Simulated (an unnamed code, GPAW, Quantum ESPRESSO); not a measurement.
# Monolayer T-SnO2: surface electronic structure, part 5 of 8

How far below the vacuum do the levels of monolayer T-SnO2 lie, and where along the normal do they sit? Spin–orbit coupling is left out of the bands unless a step names it.

unnamed code, Quantum ESPRESSO 7.5 and GPAW 26.7.0; DFT, LDA, plane-wave PAW, default files, scalar-relativistic (the session's first sound run).

So far. Step 4 (Bands by layer): The largest force component on a free atom is 0.017 eV/Å, so the atoms are at rest for these settings too.

**8. Quantum ESPRESSO: bands**

Level of this step: DFT, LDA, plane waves, ultrasoft GBRV pseudopotentials, scalar-relativistic (Quantum ESPRESSO).

The bands are solved at chosen points on the fixed potential, and their plane-wave coefficients give each state's share by layer.

bands.in reads:

```
&control
  calculation = 'bands'
  prefix = 'pes'
  outdir = './tmp'
  pseudo_dir = './pp'
  verbosity = 'high'
/
&system
  ibrav = 0
  nat = 3
  ntyp = 2
  ecutwfc = 40.0
  ecutrho = 200.0
  occupations = 'smearing'
  nbnd = 21
  smearing = 'fd'
  degauss = 0.00147
/
&electrons
  conv_thr = 3e-09
  mixing_beta = 0.3
  electron_maxstep = 120
  mixing_mode = 'local-TF'
  diago_full_acc = .true.
/
ATOMIC_SPECIES
O 15.9990 o_lda_v1.2.uspp.F.UPF
Sn 118.7100 sn_lda_v1.4.uspp.F.UPF
CELL_PARAMETERS angstrom
 3.230575617 -0.000000000 0.000000000
 -1.615287808 2.797760553 0.000000000
 0.000000000 0.000000000 17.031603851
ATOMIC_POSITIONS crystal
O 0.333333333 0.666666667 0.556379506
Sn -0.000000000 -0.000000000 0.500000000
O 0.666666667 0.333333333 0.443620494
K_POINTS crystal
48
 0.33333333 0.33333333 0.00000000 1
 0.31666667 0.31666667 0.00000000 1
 0.30000000 0.30000000 0.00000000 1
 0.28333333 0.28333333 0.00000000 1
 0.26666667 0.26666667 0.00000000 1
 0.25000000 0.25000000 0.00000000 1
 ! [... 40 more points ...]
 0.36666667 0.26666667 0.00000000 1
 0.35000000 0.30000000 0.00000000 1
```

On the command line:

```bash
$ OMP_NUM_THREADS=1 mpirun -n 8 pw.x -nk 8 -in bands.in > bands.out
```

Log:

```text
[banner, memory and clock lines left out]
Program PWSCF v.7.5 starts

          URL

     Atomic positions and unit cell read from directory:
     ./tmp/pes.save/

     Message from routine setup:
     using ibrav=0 with symmetry is DISCOURAGED, use correct ibrav instead

     G-vector sticks info

     bravais-lattice index     =            0
     lattice parameter (alat)  =       6.1049  a.u.
     unit-cell volume          =    1038.8255 (a.u.)^3
     number of atoms/cell      =            3
     number of atomic types    =            2
     number of electrons       =        26.00
     number of Kohn-Sham states=           21
     kinetic-energy cutoff     =      40.0000  Ry
     charge density cutoff     =     200.0000  Ry
     Exchange-correlation=  SLA  PZ   NOGX NOGC
                           (   1   1   0   0   0   0   0)

     celldm(1)=   6.104903  celldm(2)=   0.000000  celldm(3)=   0.000000
     celldm(4)=   0.000000  celldm(5)=   0.000000  celldm(6)=   0.000000

     crystal axes: (cart. coord. in units of alat)
               a(1) = (   1.000000  -0.000000   0.000000 )
               a(2) = (  -0.500000   0.866025   0.000000 )
               a(3) = (   0.000000   0.000000   5.272003 )

     reciprocal axes: (cart. coord. in units 2 pi/alat)
               b(1) = (  1.000000  0.577350 -0.000000 )
               b(2) = (  0.000000  1.154701 -0.000000 )
               b(3) = ( -0.000000 -0.000000  0.189681 )

     PseudoPot. # 1 for O  read from file:
     ./pp/o_lda_v1.2.uspp.F.UPF
     Pseudo is Ultrasoft + core correction, Zval =  6.0
     Generated by new atomic code, or converted to UPF format
     Using radial grid of  737 points,  5 beta functions with:
                l(1) =   0
                l(2) =   0
                l(3) =   1
                l(4) =   1
                l(5) =   2
     Q(r) pseudized with  8 coefficients,  rinner =    0.900   0.900   0.900
                                                       0.900   0.900

     PseudoPot. # 2 for Sn read from file:
     ./pp/sn_lda_v1.4.uspp.F.UPF
     Pseudo is Ultrasoft + core correction, Zval = 14.0
     Generated by new atomic code, or converted to UPF format
     Using radial grid of  891 points,  6 beta functions with:
                l(1) =   0
                l(2) =   0
                l(3) =   1
                l(4) =   1
                l(5) =   2
                l(6) =   2
     Q(r) pseudized with  8 coefficients,  rinner =    1.350   1.350   1.350
                                                       1.350   1.350

     atomic species   valence    mass     pseudopotential
     O                 6.00    15.99900     O ( 1.00)
     Sn               14.00   118.71000     Sn( 1.00)

     12 Sym. Ops., with inversion, found

                                    s                        frac. trans.

      isym =  1     identity

 cryst.   s( 1) = (     1          0          0      )
                  (     0          1          0      )
                  (     0          0          1      )

 cart.    s( 1) = (  1.0000000  0.0000000  0.0000000 )
                  (  0.0000000  1.0000000  0.0000000 )
                  (  0.0000000  0.0000000  1.0000000 )

      isym =  2     180 deg rotation - cart. axis [1,0,0]

 cryst.   s( 2) = (     1          0          0      )
                  (    -1         -1          0      )
                  (     0          0         -1      )

 cart.    s( 2) = (  1.0000000 -0.0000000  0.0000000 )
                  (  0.0000000 -1.0000000  0.0000000 )
                  (  0.0000000  0.0000000 -1.0000000 )

      isym =  3     120 deg rotation - cryst. axis [0,0,1]

 cryst.   s( 3) = (     0          1          0      )
                  (    -1         -1          0      )
                  (     0          0          1      )

 cart.    s( 3) = ( -0.5000000 -0.8660254  0.0000000 )
                  (  0.8660254 -0.5000000  0.0000000 )
                  (  0.0000000  0.0000000  1.0000000 )

      isym =  4     120 deg rotation - cryst. axis [0,0,-1]

 cryst.   s( 4) = (    -1         -1          0      )
                  (     1          0          0      )
                  (     0          0          1      )

 cart.    s( 4) = ( -0.5000000  0.8660254  0.0000000 )
                  ( -0.8660254 -0.5000000  0.0000000 )
                  (  0.0000000  0.0000000  1.0000000 )

      isym =  5     180 deg rotation - cryst. axis [0,1,0]

 cryst.   s( 5) = (    -1         -1          0      )
[...]
cart.    s( 5) = ( -0.5000000 -0.8660254  0.0000000 )
[...]
isym =  6     180 deg rotation - cryst. axis [1,1,0]

 cryst.   s( 6) = (     0          1          0      )
[...]
cart.    s( 6) = ( -0.5000000  0.8660254  0.0000000 )
[...]
isym =  7     inversion

 cryst.   s( 7) = (    -1          0          0      )
[...]
cart.    s( 7) = ( -1.0000000 -0.0000000  0.0000000 )
[...]
isym =  8     inv. 180 deg rotation - cart. axis [1,0,0]

 cryst.   s( 8) = (    -1          0          0      )
[...]
cart.    s( 8) = ( -1.0000000  0.0000000  0.0000000 )
[...]
isym =  9     inv. 120 deg rotation - cryst. axis [0,0,1]

 cryst.   s( 9) = (     0         -1          0      )
[...]
cart.    s( 9) = (  0.5000000  0.8660254  0.0000000 )
[...]
isym = 10     inv. 120 deg rotation - cryst. axis [0,0,-1]

 cryst.   s(10) = (     1          1          0      )
[...]
cart.    s(10) = (  0.5000000 -0.8660254  0.0000000 )
[...]
isym = 11     inv. 180 deg rotation - cryst. axis [0,1,0]

 cryst.   s(11) = (     1          1          0      )
                  (     0         -1          0      )
                  (     0          0          1      )

 cart.    s(11) = (  0.5000000  0.8660254  0.0000000 )
                  (  0.8660254 -0.5000000  0.0000000 )
                  (  0.0000000  0.0000000  1.0000000 )

      isym = 12     inv. 180 deg rotation - cryst. axis [1,1,0]

 cryst.   s(12) = (     0         -1          0      )
                  (    -1          0          0      )
                  (     0          0          1      )

 cart.    s(12) = (  0.5000000 -0.8660254  0.0000000 )
                  ( -0.8660254 -0.5000000  0.0000000 )
                  (  0.0000000  0.0000000  1.0000000 )

   Cartesian axes

     site n.     atom                  positions (alat units)
         1        O      tau(   1) = (  -0.0000000   0.5773503   2.9332343  )
         2        Sn     tau(   2) = (   0.0000000   0.0000000   2.6360014  )
[...]
k(    6) = (   0.2500000   0.4330127   0.0000000), wk =   0.0416667
        k(    7) = (   0.2333333   0.4041452   0.0000000), wk =   0.0416667
        k(    8) = (   0.2166667   0.3752777   0.0000000), wk =   0.0416667
        k(    9) = (   0.2000000   0.3464102   0.0000000), wk =   0.0416667
        k(   10) = (   0.1833333   0.3175426   0.0000000), wk =   0.0416667
        k(   11) = (   0.1666667   0.2886751   0.0000000), wk =   0.0416667
        k(   12) = (   0.1500000   0.2598076   0.0000000), wk =   0.0416667
        k(   13) = (   0.1333333   0.2309401   0.0000000), wk =   0.0416667
        k(   14) = (   0.1166667   0.2020726   0.0000000), wk =   0.0416667
        k(   15) = (   0.1000000   0.1732051   0.0000000), wk =   0.0416667
        k(   16) = (   0.0833333   0.1443376   0.0000000), wk =   0.0416667
[...]
cryst. coord.
[...]
k(   41) = (   0.4666667   0.0666667   0.0000000), wk =   0.0416667
        k(   42) = (   0.4500000   0.1000000   0.0000000), wk =   0.0416667
        k(   43) = (   0.4333333   0.1333333   0.0000000), wk =   0.0416667
        k(   44) = (   0.4166667   0.1666667   0.0000000), wk =   0.0416667
        k(   45) = (   0.4000000   0.2000000   0.0000000), wk =   0.0416667
        k(   46) = (   0.3833333   0.2333333   0.0000000), wk =   0.0416667
        k(   47) = (   0.3666667   0.2666667   0.0000000), wk =   0.0416667
        k(   48) = (   0.3500000   0.3000000   0.0000000), wk =   0.0416667

     Dense  grid:    49651 G-vectors     FFT dimensions: (  27,  27, 150)

     Smooth grid:    35613 G-vectors     FFT dimensions: (  25,  25, 135)

     The potential is recalculated from file :
     ./tmp/pes.save/charge-density

     negative rho (up, down):  2.182E-04 0.000E+00
     Starting wfcs are   17 randomized atomic wfcs +    4 random wfcs

     Band Structure Calculation
     Davidson diagonalization with overlap

     Computing kpt #:     1  of     6 on this pool

     Computing kpt #:     2  of     6 on this pool

     Computing kpt #:     3  of     6 on this pool

     Computing kpt #:     4  of     6 on this pool

     Computing kpt #:     5  of     6 on this pool

     Computing kpt #:     6  of     6 on this pool

     ethr =  1.15E-11,  avg # of iterations = 58.0

     End of band structure calculation

          k = 0.3333 0.5774 0.0000 (  4482 PWs)   bands (ev):

   -24.4951 -24.4951 -23.8523 -23.8523 -23.8331 -19.7433 -19.7433 -11.2061
    -8.1423  -8.1423  -7.1180  -4.5958  -4.5958   1.8144   4.9223   6.1766
     6.1766   7.9583   8.0873   8.0873   9.8996

          k = 0.3167 0.5485 0.0000 (  4464 PWs)   bands (ev):

   -24.5473 -24.4390 -23.8655 -23.8498 -23.8222 -19.9028 -19.5981 -11.1937
    -8.2096  -8.0906  -7.0717  -4.6441  -4.5549   1.7974   4.8797   5.9345
     6.4281   7.8680   7.8955   8.3549   9.5079

          k = 0.3000 0.5196 0.0000 (  4462 PWs)   bands (ev):

   -24.5892 -24.3855 -23.8772 -23.8573 -23.8030 -20.0753 -19.4702 -11.1534
    -8.3065  -8.0162  -6.9567  -4.7005  -4.5207   1.7494   4.7691   5.6882
     6.6755   7.6974   7.7192   8.6636   9.0192

          k = 0.2833 0.4907 0.0000 (  4454 PWs)   bands (ev):

   -24.6201 -24.3358 -23.8871 -23.8661 -23.7846 -20.2578 -19.3640 -11.0823
    -8.3990  -7.9225  -6.8044  -4.7628  -4.4950   1.6751   4.6086   5.4403
     6.8851   7.4704   7.5675   8.5176   8.8715

          k = 0.2667 0.4619 0.0000 (  4464 PWs)   bands (ev):

   -24.6394 -24.2910 -23.8950 -23.8752 -23.7691 -20.4472 -19.2829 -10.9784
    -8.4662  -7.8127  -6.6350  -4.8287  -4.4793   1.5784   4.4111   5.1952
     7.0335   7.1983   7.4179   8.0751   8.5248

          k = 0.2500 0.4330 0.0000 (  4450 PWs)   bands (ev):

   -24.6469 -24.2521 -23.9008 -23.8840 -23.7576 -20.6397 -19.2295 -10.8415
    -8.4964  -7.6904  -6.4603  -4.8958  -4.4743   1.4612   4.1874   4.9593
     6.8918   7.0678   7.2691   7.6719   8.3088

          k = 0.2333 0.4041 0.0000 (  4446 PWs)   bands (ev):

   -24.6426 -24.2198 -23.9044 -23.8923 -23.7511 -20.8313 -19.2051 -10.6725
    -8.4838  -7.5594  -6.2884  -4.9614  -4.4799   1.3233   3.9473   4.7408
     6.5636   6.8262   7.2919   7.3113   8.1901

          k = 0.2167 0.3753 0.0000 (  4448 PWs)   bands (ev):

   -24.6267 -24.1948 -23.9060 -23.8997 -23.7502 -21.0181 -19.2098 -10.4733
    -8.4258  -7.4235  -6.1254  -5.0233  -4.4955   1.1625   3.6985   4.5490
     6.2282   6.4820   6.9889   7.3769   8.0547

          k = 0.2000 0.3464 0.0000 (  4446 PWs)   bands (ev):

[...]
5.8999   6.1232   6.6989   7.4730   7.8296

          k = 0.1833 0.3175 0.0000 (  4426 PWs)   bands (ev):

[...]
5.5907   5.7735   6.4379   7.4627   7.6499

          k = 0.1667 0.2887 0.0000 (  4408 PWs)   bands (ev):

[...]
5.3112   5.4432   6.2068   7.1940   7.6852

          k = 0.1500 0.2598 0.0000 (  4406 PWs)   bands (ev):

[...]
5.0730   5.1374   6.0101   6.9108   7.6724

          k = 0.1333 0.2309 0.0000 (  4406 PWs)   bands (ev):

[...]
4.8594   4.8909   5.8580   6.6490   7.5789

          k = 0.1167 0.2021 0.0000 (  4414 PWs)   bands (ev):

[...]
4.6115   4.7754   5.7662   6.4149   7.4307

          k = 0.1000 0.1732 0.0000 (  4422 PWs)   bands (ev):

[...]
4.3951   4.7117   5.7541   6.2107   7.2579

          k = 0.0833 0.1443 0.0000 (  4418 PWs)   bands (ev):

[...]
4.2112   4.6653   5.8300   6.0375   7.0828

[...]
k = 0.4667 0.3464 0.0000 (  4444 PWs)   bands (ev):

[...]
6.7552   7.8822   8.2290   8.2516   8.5220

          k = 0.4500 0.3753 0.0000 (  4444 PWs)   bands (ev):

[...]
6.7945   7.8707   8.0585   8.2956   8.5963

          k = 0.4333 0.4041 0.0000 (  4454 PWs)   bands (ev):

[...]
6.8473   7.7546   7.9877   8.3503   8.7008

          k = 0.4167 0.4330 0.0000 (  4460 PWs)   bands (ev):

[...]
6.9034   7.5711   8.0002   8.4067   8.8354

          k = 0.4000 0.4619 0.0000 (  4468 PWs)   bands (ev):

   -24.7151 -24.2170 -23.9308 -23.8106 -23.7883 -20.3997 -19.2643 -11.0843
    -8.3929  -8.0847  -6.4840  -4.7787  -4.5184   1.5315   4.1294   5.7435
     6.9211   7.4370   8.0279   8.4490   8.9994

          k = 0.3833 0.4907 0.0000 (  4454 PWs)   bands (ev):

   -24.6639 -24.2923 -23.9122 -23.8160 -23.8056 -20.2348 -19.3589 -11.1282
    -8.2892  -8.1393  -6.7160  -4.7352  -4.5182   1.6504   4.4380   5.7678
     6.8242   7.4467   8.0546   8.4535   9.1919

          k = 0.3667 0.5196 0.0000 (  4464 PWs)   bands (ev):

   -24.6091 -24.3656 -23.8920 -23.8221 -23.8221 -20.0668 -19.4703 -11.1673
    -8.1961  -8.1679  -6.9206  -4.6884  -4.5314   1.7409   4.7004   5.8313
     6.6349   7.5840   8.0687   8.3949   9.4112

          k = 0.3500 0.5485 0.0000 (  4460 PWs)   bands (ev):

   -24.5523 -24.4340 -23.8711 -23.8378 -23.8286 -19.9012 -19.5987 -11.1954
    -8.1687  -8.1380  -7.0658  -4.6411  -4.5577   1.7962   4.8693   5.9655
     6.4121   7.7885   8.0589   8.2656   9.6545

     XML data file, pseudopotentials, collected wavefunctions

```

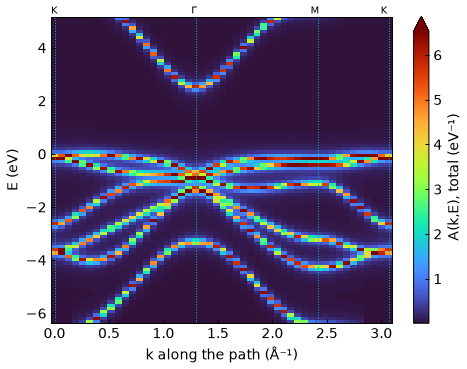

A(k,E), total over k along the path and E. Zero: valence-band maximum.

Peaks of A(k,E) at the labelled points: for each region the eleven nearest the zero at most, each over 6 % of that point's highest, and the highest may be left out; weight and spread sum the levels within three half widths or 0.3 eV, so near peaks share levels. Peaks of the spectral function:

```
point  weight on  E (eV)  A (1/eV)  weight near the peak  rms spread of levels (eV)
    K      total   -3.68     12.35                     2                          0
    K      total   -2.64     6.291                     1                          0
    K      total   -0.12     12.64                     2                          0
    K        top   -3.68     0.922                 0.149                          0
    K        top   -2.64     0.421                 0.067                          0
    K        top   -0.12     1.818                 0.288                          0
    K     middle   -3.68     3.071                 0.498                          0
    K     middle   -2.64     0.522                 0.082                          0
    K     middle   -0.12     2.492                 0.394                          0
    Γ      total   -3.32     6.374                     1                          0
    Γ      total   -1.34     12.88                     2                          0
    Γ      total   -0.88     13.26                     3                      0.078
    Γ      total   -0.72      7.37                     3                      0.078
    Γ      total    2.52     6.354                     1                          0
    Γ        top   -3.32     0.871                 0.137                          0
    Γ        top   -1.34     0.549                 0.084                          0
    Γ        top   -0.88      0.65                 0.262                      0.078
    Γ        top    -0.7     1.119                 0.262                      0.078
    Γ        top    2.52     0.753                 0.119                          0
    Γ     middle   -3.32     1.882                 0.296                          0
    Γ     middle   -1.34     1.684                 0.261                          0
    Γ     middle   -0.88     1.699                 0.511                      0.083
    Γ     middle   -0.72     1.778                 0.511                      0.083
    Γ     middle    2.52     1.392                 0.219                          0
    M      total   -4.28     6.387                     1                          0
    M      total    -3.2     6.337                     1                          0
    M      total    -1.1     6.286                     1                          0
    M      total    -0.4     6.598                     2                      0.118
    M      total   -0.18     6.437                     2                      0.118
    M        top   -4.28     0.484                 0.076                          0
    M        top    -3.2     0.224                 0.035                          0
    M        top    -1.1     0.928                 0.148                          0
    M        top    -0.4     0.391                 0.218                      0.102
    M        top   -0.18     1.024                 0.218                      0.102
    M     middle   -4.28     1.311                 0.205                          0
    M     middle    -3.2      1.48                 0.234                          0
    M     middle    -1.1     1.398                 0.223                          0
    M     middle    -0.4     0.516                 0.326                      0.097
    M     middle   -0.18     1.596                 0.326                      0.097
```

Levels are drawn here with a half width of 0.05 eV, so heights of A(k,E) don't compare between steps with other widths.

(Part 5 of 8 ends here.)

[Logs are printed without paths, hosts, clocks, repeated set-up lines and the standing remarks that a program may print on its own settings, such as how far it seeks lower states.]

[Hosts, paths, dates, database ids (printed as entryN), source tags and the programs' standing remarks are cut or masked in the printed files.]

[Maps of the electrostatic potential energy from the unnamed code leave out the sawtooth potential of an applied field or a dipole correction, so their vacuum need not be flat; work functions include it.]
